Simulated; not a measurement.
# Atoms in SnO₂

SnO₂ (space group I4₁/amd, No. 141), a = 4.010 Å and c = 10.249 Å. Cell and atoms were relaxed with PBEsol.

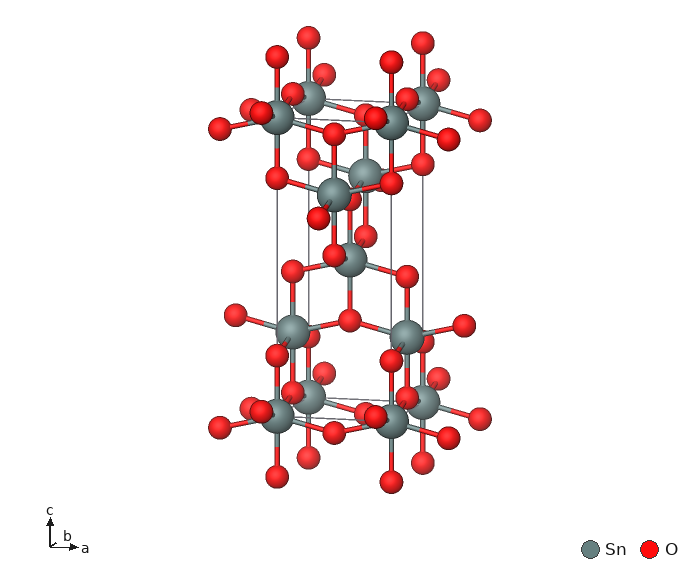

Thin lines mark the conventional cell. Atoms beyond the cell are drawn where they complete the neighbours of those inside.

Each Sn has six O neighbours, 2.06–2.08 Å away. Each O is bound to three Sn. The bonds link all atoms into one three-dimensional net.

With 4 formula units in a cell of 164.8 Å³ the density is 6.07 g/cm³. SnO₂ normally takes another structure (P4₂/mnm).

Run time: 28 s on 4 threads of Arm Neoverse V1, shared host (cell relaxation, PBEsol, SnO2, 6 atoms, k-mesh 8×8×8, cutoff 600 eV).
